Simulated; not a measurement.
**NH4+ (singlet): correlated methods under varied settings at scale of all distances = 1.965**

What do other methods, bases and active spaces give for NH4+ (singlet) at this geometry, and how long do they take?

Method: the settings change from run to run; program: unnamed code, Gaussian basis.

## Step 1: The system

The geometry derives from a PBE0/def2-TZVP stationary point (not a proven minimum). All distances are scaled together.

5 atoms, charge 1, spin multiplicity 1.

Atoms are counted from 1 here; the program's logs count them from 0.

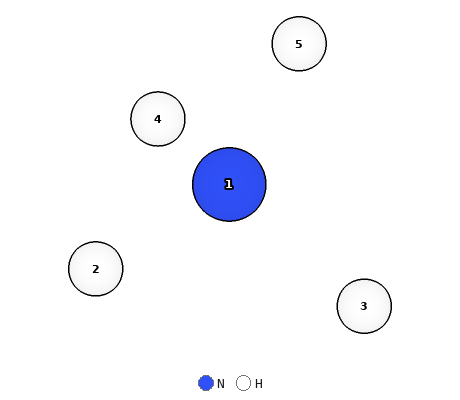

The geometry (nitrogen blue, hydrogen white); atoms are numbered from 1 in the order of the file.

## Step 2: CISD/aug-cc-pVDZ

Contents of in.yaml:

```yaml
crystal:
  periodic: [false, false, false]
  atoms:
    - {symbol: N, position_ang: [0.000000, 0.000000, 0.000000]}
    - {symbol: H, position_ang: [1.160024, 1.163874, 1.159770]}
    - {symbol: H, position_ang: [-1.165090, -1.155904, 1.162659]}
    - {symbol: H, position_ang: [-1.157351, 1.158559, -1.167734]}
    - {symbol: H, position_ang: [1.162417, -1.166529, -1.154695]}
basis:
  gaussian: {orbitals: aug-cc-pVDZ}
total_charge: 1
correlation: {active_space: {ras: {orbitals: [4, 0, 54], electrons: 8, max_holes: 2, max_particles: 2}, fixed_orbitals: true}}
```

On the command line:

```bash
$ dft run in.yaml --threads 1 --pin off --events-out ev --progress --plain --max-ram 2393MiB
```

The program printed:

```text
Functional definition: HF
  name "HF"
  cite "Fock, Z. Phys. 61, 126 (1930) doi:10.1007/BF01340294"
  parent pbe
  exchange = exact_x
  correlation = 0
562 factors; integrals over basis functions are off by at most 7.5e-4 eV
mean field evaluation 1: about -1497.3235 eV, gradient 8.7e1 eV
mean field evaluation 2: about -1497.3235 eV, gradient 8.7e1 eV
mean field evaluation 4: about -1517.1618 eV, gradient 2.0e1 eV
mean field evaluation 8: about -1518.3441 eV, gradient 5.7e-2 eV
mean field evaluation 16: about -1513.1687 eV, gradient 1.3e-1 eV
mean field evaluation 32: about -1513.1543 eV, gradient 1.3e-1 eV
mean field evaluation 64: about -1518.2448 eV, gradient 4.1e0 eV
mean field evaluation 96: about -1502.8579 eV, gradient 9.4e0 eV
mean field -1518.34402100 eV, -55.7981136010 hartree, gradient 1.2e-6 eV, S^2 0.000000; 8 other end points of the search recorded, 0 dependent functions left out
reference -1518.34402100 eV, -55.7981136010 hartree; 5, 5 occupied and 54, 54 virtual orbitals, 562 factors
state -1526.34323398 eV, -56.0920792563 hartree
Total energy: -1526.34323398 eV, -56.0920792563 hartree
```

Run time: 1.7 s. Hardware: 1 thread of AMD EPYC 7R43, shared host.

From the report: 16,635 determinants.

## Step 3: CISDT/6-31G

in.yaml, as its differences from that of step 2:

```diff
@@ -9,4 +9,5 @@
 basis:
-  gaussian: {orbitals: aug-cc-pVDZ}
+  gaussian: {orbitals: 6-31G}
 total_charge: 1
-correlation: {active_space: {ras: {orbitals: [4, 0, 54], electrons: 8, max_holes: 2, max_particles: 2}, fixed_orbitals: true}}
+correlation: {active_space: {ras: {orbitals: [5, 0, 12], electrons: 10, max_holes: 3, max_particles: 3}, fixed_orbitals: true}}
+output: {forces: true}
```

Same command.

The program printed, cut to the lines that bear on the results:

```text
Functional definition: HF
  name "HF"
  cite "Fock, Z. Phys. 61, 126 (1930) doi:10.1007/BF01340294"
  parent pbe
[...]
260 factors; integrals over basis functions are off by at most 1.9e-4 eV
[...]
mean field -1517.70877317 eV, -55.7747686740 hartree, gradient 1.7e-6 eV, S^2 0.000000; 5 other end points of the search recorded, 0 dependent functions left out
reference -1517.70877317 eV, -55.7747686740 hartree; 5, 5 occupied and 12, 12 virtual orbitals, 260 factors
state -1524.81074321 eV, -56.0357612591 hartree
[...]
Total energy: -1524.81074321 eV, -56.0357612591 hartree
Atom 0 at     0.000000     0.000000     0.000000 Å, force     0.000000    -0.000000    -0.000002 eV/Å
Atom 1 at     1.160024     1.163874     1.159770 Å, force    -1.849113    -1.855250    -1.848708 eV/Å
Atom 2 at    -1.165090    -1.155904     1.162659 Å, force     1.857189     1.842546    -1.853314 eV/Å
Atom 3 at    -1.157351     1.158559    -1.167734 Å, force     1.844853    -1.846779     1.861404 eV/Å
Atom 4 at     1.162417    -1.166529    -1.154695 Å, force    -1.852929     1.859483     1.840620 eV/Å
Dipole moment:     0.000000    -0.000000    -0.000000 e Å
```

Run time: 0.93 s. Hardware: 1 thread of AMD EPYC 7R43, shared host.

From the report: 22,799 determinants.

## Step 4: NEVPT4(SD)(4,5)/6-31G*

in.yaml, as its differences from that of step 3:

```diff
@@ -9,5 +9,5 @@
 basis:
-  gaussian: {orbitals: 6-31G}
+  gaussian: {orbitals: "6-31G*", fitting: {mean_field: def2-universal-jkfit}}
 total_charge: 1
-correlation: {active_space: {ras: {orbitals: [5, 0, 12], electrons: 10, max_holes: 3, max_particles: 3}, fixed_orbitals: true}}
-output: {forces: true}
+hamiltonian: {pseudopotentials: {relativity: scalar}}
+correlation: {method: fic_nevpt4_sd, electrons: valence, active_space: {window: {electrons: 4, orbitals: 5}}}
```

Launched as before.

The program printed, cut to the lines that bear on the results:

```text
Functional definition: HF
  name "HF"
  cite "Fock, Z. Phys. 61, 126 (1930) doi:10.1007/BF01340294"
  parent pbe
[...]
149 factors; integrals over basis functions are off by at most 1.7e-1 eV
[...]
mean field -1518.54656064 eV, -55.8055567957 hartree, gradient 6.1e-6 eV, S^2 0.000000; 5 other end points of the search recorded, 0 dependent functions left out; unrestricted orbitals would lower it
reference -1518.54656064 eV, -55.8055567957 hartree; 5, 5 occupied and 18, 18 virtual orbitals, 149 factors
state -1522.67164902 eV, -55.9571509975 hartree
state -1522.67164902 eV, -55.9571509975 hartree; corrected -1527.86630787 eV, -56.1480511893 hartree
Total energy: -1527.86630787 eV, -56.1480511893 hartree
Relativity: scalar
```

Run time: 0.75 s. Hardware: 1 thread of AMD EPYC 7R43, shared host.

From the report: 52 determinants; active occupations 1.73, 1.69, 0.30, 0.27, 0.01.

## Step 5: NEVPT2(8,5)/def2-mTZVP

Contents of in.yaml:

```yaml
crystal:
  periodic: [false, false, false]
  atoms:
    - {symbol: N, position_ang: [0.000000, 0.000000, 0.000000]}
    - {symbol: H, position_ang: [1.160024, 1.163874, 1.159770]}
    - {symbol: H, position_ang: [-1.165090, -1.155904, 1.162659]}
    - {symbol: H, position_ang: [-1.157351, 1.158559, -1.167734]}
    - {symbol: H, position_ang: [1.162417, -1.166529, -1.154695]}
basis:
  gaussian: {orbitals: def2-mTZVP}
total_charge: 1
correlation: {method: sc_nevpt2, electrons: all, active_space: {window: {electrons: 8, orbitals: 5}}}
output: {forces: true}
```

Launched as before.

The program printed, cut to the lines that bear on the results:

```text
Functional definition: HF
  name "HF"
  cite "Fock, Z. Phys. 61, 126 (1930) doi:10.1007/BF01340294"
  parent pbe
[...]
301 factors; integrals over basis functions are off by at most 2.1e-4 eV
[...]
mean field -1518.31707692 eV, -55.7971234245 hartree, gradient 1.5e-6 eV, S^2 0.000000; 8 other end points of the search recorded, 0 dependent functions left out; unrestricted orbitals would lower it
reference -1518.31707692 eV, -55.7971234245 hartree; 5, 5 occupied and 26, 26 virtual orbitals, 301 factors
state -1520.27764701 eV, -55.8691730465 hartree
state -1520.27764701 eV, -55.8691730465 hartree; corrected -1526.07695492 eV, -56.0822936814 hartree
state -1519.40416577 eV, -55.8370732030 hartree
state -1519.40416577 eV, -55.8370732030 hartree; corrected -1524.98398388 eV, -56.0421277362 hartree
state -1520.27764701 eV, -55.8691730465 hartree; corrected -1526.07695492 eV, -56.0822936814 hartree
[...]
WARN: the results are in doubt because the forces break the atoms' symmetry
WARN: the results are in doubt because close orbitals or states may skew the forces
Total energy: -1526.07695492 eV, -56.0822936814 hartree
Atom 0 at     0.000000     0.000000     0.000000 Å, force     0.465935     0.462226    -0.471380 eV/Å
Atom 1 at     1.160024     1.163874     1.159770 Å, force    -2.046660    -2.052756    -1.922065 eV/Å
Atom 2 at    -1.165090    -1.155904     1.162659 Å, force     1.714060     1.700544    -1.710846 eV/Å
Atom 3 at    -1.157351     1.158559    -1.167734 Å, force     1.920456    -2.046688     2.063315 eV/Å
Atom 4 at     1.162417    -1.166529    -1.154695 Å, force    -2.053792     1.936674     2.040976 eV/Å
Dipole moment:     0.166404     0.165091    -0.166209 e Å
In doubt: the forces break the atoms' symmetry
In doubt: close orbitals or states may skew the forces
```

It took 0.63 s on 1 thread of AMD EPYC 7R43, shared host.

From the report: 17 determinants; active occupations 2.00, 2.00, 2.00, 1.70, 0.30. Mind the lines of doubt at the end of the log.

## Step 6: BCCD on RHF/6-31G

in.yaml, as its differences from that of step 5:

```diff
@@ -9,5 +9,6 @@
 basis:
-  gaussian: {orbitals: def2-mTZVP}
+  gaussian: {orbitals: 6-31G}
 total_charge: 1
-correlation: {method: sc_nevpt2, electrons: all, active_space: {window: {electrons: 8, orbitals: 5}}}
+magnetization: {spin_polarized: false}
+correlation: {method: bccd, electrons: all}
 output: {forces: true}
```

Launched as before.

The program printed, cut to the lines that bear on the results:

```text
Functional definition: HF
  name "HF"
  cite "Fock, Z. Phys. 61, 126 (1930) doi:10.1007/BF01340294"
  parent pbe
[...]
260 factors; integrals over basis functions are off by at most 1.9e-4 eV
[...]
mean field -1517.70877317 eV, -55.7747686740 hartree, gradient 1.7e-6 eV, S^2 0.000000; 5 other end points of the search recorded, 0 dependent functions left out; unrestricted orbitals would lower it
determinant -1517.70877317 eV, -55.7747686740 hartree, with singles and doubles -1525.76231855 eV, -56.0707310078 hartree
determinant -1512.44257648 eV, -55.5812395154 hartree, with singles and doubles -1523.47607945 eV, -55.9867132708 hartree
[...]
unrestricted determinant -1522.29958116 eV, -55.9434777558 hartree, S^2 2.4540
reference -1517.70877317 eV, -55.7747686740 hartree; 5, 5 occupied and 12, 12 virtual orbitals, 260 factors
second order -7.41790557 eV of doubles, -0.00000000 eV of singles
cycle   1  -7.99758375 eV  change    5.6e-2 eV  update   6.2e-2
[...]
cycle  11  -8.07060453 eV  change    2.4e-6 eV  update   2.6e-6
WARN: the results are in doubt because among natural orbitals full CI differs from the method by -0.265 eV
[...]
Total energy: -1525.77937770 eV, -56.0713579200 hartree
Atom 0 at     0.000000     0.000000     0.000000 Å, force     0.000001    -0.000001     0.000001 eV/Å
Atom 1 at     1.160024     1.163874     1.159770 Å, force    -1.552268    -1.557419    -1.551928 eV/Å
Atom 2 at    -1.165090    -1.155904     1.162659 Å, force     1.559047     1.546755    -1.555794 eV/Å
Atom 3 at    -1.157351     1.158559    -1.167734 Å, force     1.548691    -1.550307     1.562584 eV/Å
Atom 4 at     1.162417    -1.166529    -1.154695 Å, force    -1.555470     1.560973     1.545137 eV/Å
Dipole moment:    -0.000000    -0.000000     0.000000 e Å
In doubt: among natural orbitals full CI differs from the method by -0.265 eV
```

Wall time 0.72 s (1 thread of AMD EPYC 7R43, shared host).

From the report: correlation -8.0706 eV; largest double amplitude 0.24. The program marks this result as in doubt; its last lines say why.

## Step 7: HF/6-31G*

in.yaml, as its differences from that of step 6:

```diff
@@ -9,6 +9,6 @@
 basis:
-  gaussian: {orbitals: 6-31G}
+  gaussian: {orbitals: "6-31G*"}
 total_charge: 1
 magnetization: {spin_polarized: false}
-correlation: {method: bccd, electrons: all}
-output: {forces: true}
+hamiltonian: {xc: hf}
+output: {forces: true, orbitals: {seedname: orbitals}}
```

Same command.

The program printed, cut to the lines that bear on the results:

```text
Functional definition: HF
  name "HF"
  cite "Fock, Z. Phys. 61, 126 (1930) doi:10.1007/BF01340294"
  parent pbe
[...]
263 factors; integrals over basis functions are off by at most 2.7e-4 eV
[...]
mean field -1517.79935400 eV, -55.7780974580 hartree, gradient 3.7e-5 eV, S^2 0.000000; 0 other end points of the search recorded, 0 dependent functions left out
[...]
reference -1517.79935400 eV, -55.7780974580 hartree; 5, 5 occupied and 18, 18 virtual orbitals, 263 factors
Total energy: -1517.79935400 eV, -55.7780974580 hartree
Atom 0 at     0.000000     0.000000     0.000000 Å, force     0.000000    -0.000000    -0.000002 eV/Å
Atom 1 at     1.160024     1.163874     1.159770 Å, force    -2.476988    -2.485209    -2.476446 eV/Å
Atom 2 at    -1.165090    -1.155904     1.162659 Å, force     2.487806     2.468191    -2.482615 eV/Å
Atom 3 at    -1.157351     1.158559    -1.167734 Å, force     2.471282    -2.473861     2.493453 eV/Å
Atom 4 at     1.162417    -1.166529    -1.154695 Å, force    -2.482099     2.490880     2.465610 eV/Å
Dipole moment:    -0.000000     0.000000     0.000000 e Å
```

It took 0.15 s on 1 thread of AMD EPYC 7R43, shared host.

## Step 8: BCCD on UHF/6-31G

in.yaml, as its differences from that of step 7:

```diff
@@ -9,6 +9,8 @@
 basis:
-  gaussian: {orbitals: "6-31G*"}
+  gaussian: {orbitals: 6-31G, fitting: {mean_field: def2-universal-jkfit}}
 total_charge: 1
-magnetization: {spin_polarized: false}
-hamiltonian: {xc: hf}
-output: {forces: true, orbitals: {seedname: orbitals}}
+magnetization: {spin_polarized: true, initial_magnetization: 0}
+correlation: {method: bccd, electrons: outside_noble_gas}
+accuracy: high
+scf: {lower_state_search: off}
+output: {forces: true}
```

The command is unchanged.

The program printed, cut to the lines that bear on the results:

```text
Functional definition: HF
  name "HF"
  cite "Fock, Z. Phys. 61, 126 (1930) doi:10.1007/BF01340294"
  parent pbe
[...]
149 factors; integrals over basis functions are off by at most 1.7e-1 eV
[...]
mean field -1522.29905863 eV, -55.9434585532 hartree, gradient 3.7e-9 eV, S^2 2.453808; 3 other end points of the search recorded, 0 dependent functions left out
1 core orbitals not correlated: weight in the atoms' cores, before any rotation towards them, 1.000 or more for the frozen orbitals, at most 0.000 for the correlated occupied ones
reference -1522.29905863 eV, -55.9434585532 hartree; 4, 4 occupied and 12, 12 virtual orbitals, 149 factors
second order -1.46348749 eV of doubles, -0.00000000 eV of singles
cycle   1  -1.79335490 eV  change   -3.5e-1 eV  update   8.6e-2
[...]
cycle  42  -3.39067396 eV  change   1.1e-10 eV  update  7.9e-10
WARN: these amplitudes may be one of several solutions (largest doubles amplitude 0.23, level shift 0.41 eV)
[...]
Total energy: -1525.68973259 eV, -56.0680635232 hartree
Atom 0 at     0.000000     0.000000     0.000000 Å, force     0.000000    -0.000000    -0.000002 eV/Å
Atom 1 at     1.160024     1.163874     1.159770 Å, force    -1.685982    -1.691577    -1.685613 eV/Å
Atom 2 at    -1.165090    -1.155904     1.162659 Å, force     1.693345     1.679994    -1.689812 eV/Å
Atom 3 at    -1.157351     1.158559    -1.167734 Å, force     1.682098    -1.683853     1.697189 eV/Å
Atom 4 at     1.162417    -1.166529    -1.154695 Å, force    -1.689461     1.695437     1.678238 eV/Å
Dipole moment:     0.000000    -0.000000    -0.000000 e Å
Checks for a lower state left out: starts, cluster_reference, orbital_swaps, neighbouring_geometries, increment
```

It took 0.57 s on 1 thread of AMD EPYC 7R43, shared host.

From the report: ⟨S²⟩ of the determinant 2.454 (pure singlet: 0.00); correlation -3.3907 eV; largest double amplitude 0.23. The determinant is far from a pure spin state, so its energy mixes those of several spin states (harmless only where they are near-degenerate, as at dissociation). The report flags that the cluster equations may have other roots.

## Step 9: CCSD on UHF/6-31G*

in.yaml, as its differences from that of step 8:

```diff
@@ -9,8 +9,7 @@
 basis:
-  gaussian: {orbitals: 6-31G, fitting: {mean_field: def2-universal-jkfit}}
+  gaussian: {orbitals: "6-31G*"}
 total_charge: 1
 magnetization: {spin_polarized: true, initial_magnetization: 0}
-correlation: {method: bccd, electrons: outside_noble_gas}
-accuracy: high
-scf: {lower_state_search: off}
+correlation: {method: ccsd, electrons: valence}
+scf: {lower_state_search: light}
 output: {forces: true}
```

The command is unchanged.

The program printed, cut to the lines that bear on the results:

```text
Functional definition: HF
  name "HF"
  cite "Fock, Z. Phys. 61, 126 (1930) doi:10.1007/BF01340294"
  parent pbe
[...]
263 factors; integrals over basis functions are off by at most 2.7e-4 eV
[...]
mean field -1522.34033288 eV, -55.9449753538 hartree, gradient 1.2e-6 eV, S^2 2.450273; 11 other end points of the search recorded, 0 dependent functions left out
determinant -1522.34033288 eV, -55.9449753538 hartree, with singles and doubles -1526.52993126 eV, -56.0989402546 hartree
determinant -1522.31661669 eV, -55.9441038002 hartree, with singles and doubles -1526.36274169 eV, -56.0927961514 hartree
determinant -1522.19711435 eV, -55.9397121702 hartree, with singles and doubles -1526.31496072 eV, -56.0910402329 hartree
determinant -1521.56701008 eV, -55.9165562653 hartree, with singles and doubles -1526.58702295 eV, -56.1010383355 hartree
determinant -1520.84636993 eV, -55.8900732283 hartree, with singles and doubles -1524.85819044 eV, -56.0375049125 hartree
[...]
second order -2.73688213 eV of doubles, -0.00000000 eV of singles
cycle   1  -5.29927359 eV  change   -5.4e-6 eV  update   1.5e-5
[...]
cycle  10  -5.29929348 eV  change   -1.2e-6 eV  update   3.1e-7
WARN: the results are in doubt because among natural orbitals full CI differs from the method by -0.275 eV
[...]
WARN: the results are in doubt because the forces break the atoms' symmetry
Total energy: -1526.86630356 eV, -56.1113017089 hartree
Atom 0 at     0.000000     0.000000     0.000000 Å, force     0.000003    -0.000006    -0.000006 eV/Å
Atom 1 at     1.160024     1.163874     1.159770 Å, force    -1.608446    -1.653252    -1.607912 eV/Å
Atom 2 at    -1.165090    -1.155904     1.162659 Å, force     1.615472     1.642203    -1.612192 eV/Å
Atom 3 at    -1.157351     1.158559    -1.167734 Å, force     1.604649    -1.645884     1.619228 eV/Å
Atom 4 at     1.162417    -1.166529    -1.154695 Å, force    -1.611678     1.656938     1.600882 eV/Å
Dipole moment:     0.000001    -0.000002    -0.000001 e Å
In doubt: the forces break the atoms' symmetry
In doubt: among natural orbitals full CI differs from the method by -0.275 eV
```

Run time: 2.6 s. Hardware: 1 thread of AMD EPYC 7R43, shared host.

From the report: ⟨S²⟩ of the determinant 2.344 (pure singlet: 0.00); correlation -5.2993 eV; T1 0.200; largest double amplitude 0.27. The determinant is far from a pure spin state, so its energy mixes those of several spin states (harmless only where they are near-degenerate, as at dissociation). Mind the lines of doubt at the end of the log.

## Step 10: CCSD(T)/aug-cc-pVDZ

in.yaml, as its differences from that of step 9:

```diff
@@ -9,7 +9,7 @@
 basis:
-  gaussian: {orbitals: "6-31G*"}
+  gaussian: {orbitals: aug-cc-pVDZ, fitting: {mean_field: def2-universal-jkfit}}
 total_charge: 1
-magnetization: {spin_polarized: true, initial_magnetization: 0}
-correlation: {method: ccsd, electrons: valence}
+magnetization: {spin_polarized: false}
+hamiltonian: {xc: {name: r2SCAN}}
+correlation: {method: ccsd_t, electrons: outside_noble_gas}
 scf: {lower_state_search: light}
-output: {forces: true}
```

Launched as before.

The program printed, cut to the lines that bear on the results:

```text
Functional definition: r2SCAN
  name "r2SCAN"
  cite "Furness, Kaplan, Ning, Perdew & Sun, J. Phys. Chem. Lett. 11, 8208 (2020) doi:10.1021/acs.jpclett.0c02405"
  cite "Furness, Kaplan, Ning, Perdew & Sun, J. Phys. Chem. Lett. 11, 9248 (2020) doi:10.1021/acs.jpclett.0c03077"
  parent r2scan
[...]
149 factors; integrals over basis functions are off by at most 6.1e-1 eV
[...]
mean field -1530.68844450 eV, -56.2517627976 hartree, gradient 1.3e-6 eV, S^2 0.000000; 0 other end points of the search recorded, 0 dependent functions left out; unrestricted orbitals would lower it
unrestricted determinant -1522.81012606 eV, -55.9622399351 hartree, S^2 2.5017
1 core orbitals not correlated: weight in the atoms' cores, before any rotation towards them, 1.000 or more for the frozen orbitals, at most 0.000 for the correlated occupied ones
reference -1517.77957543 eV, -55.7773706090 hartree; 4, 4 occupied and 54, 54 virtual orbitals, 149 factors
second order -10.03558001 eV of doubles, -0.46594254 eV of singles
cycle   1  -8.19022068 eV  change     2.3e0 eV  update   2.3e-1
[...]
cycle  13  -9.94384884 eV  change    4.9e-6 eV  update   1.8e-6
perturbative correction -0.90211467 eV, -0.0331521025 hartree
WARN: the results are in doubt because among natural orbitals full CI differs from the method by -0.085 eV
Total energy: -1528.62553894 eV, -56.1759524164 hartree
In doubt: among natural orbitals full CI differs from the method by -0.085 eV
```

Wall time 2.8 s (1 thread of AMD EPYC 7R43, shared host).

From the report: correlation -10.8460 eV; T1 0.022; largest double amplitude 0.19. The orbitals are Kohn-Sham ones, so correlation energy and T1 don't compare with those on Hartree-Fock orbitals. Mind the lines of doubt at the end of the log.

## Step 11: All runs side by side

Where basis and cores are those of an earlier FCI/6-31G run (-1526.3649 eV), and the state is the same kind, the miss against it is given. † marks a result that the program doubts.

```csv
level,correlated,functions,energy (eV),from FCI (meV),time
CISD/aug-cc-pVDZ,outside noble gas,59,-1526.3432,,1.7 s
CISDT/6-31G,all,17,-1524.8107,,0.93 s
"NEVPT4(SD)(4,5)/6-31G* (relativity set)",valence,23,-1527.8663,,0.75 s
"NEVPT2(8,5)/def2-mTZVP †",all,31,-1526.0770,,0.63 s
BCCD on RHF/6-31G †,all,17,-1525.7794,,0.72 s
HF/6-31G*,,23,-1517.7994,,0.15 s
BCCD on UHF/6-31G †,outside noble gas,17,-1525.6897,675.2,0.57 s
CCSD on UHF/6-31G* †,valence,23,-1526.8663,,2.6 s
CCSD(T)/aug-cc-pVDZ (on r2SCAN orbitals) †,outside noble gas,59,-1528.6255,,2.8 s
```

## Step 12: Results

| quantity | value |
| --- | --- |
| runs | 9 |
| quickest | HF/6-31G*, 0.15 s |
| slowest | CCSD(T)/aug-cc-pVDZ (on r2SCAN orbitals) †, 2.8 s |

**Reading.** Total energies in different bases, with other cores or another treatment of relativity can't be set against each other. CCSD(T)/aug-cc-pVDZ (on r2SCAN orbitals) † took 19 times as long as HF/6-31G*; the jobs differ in more than the method.
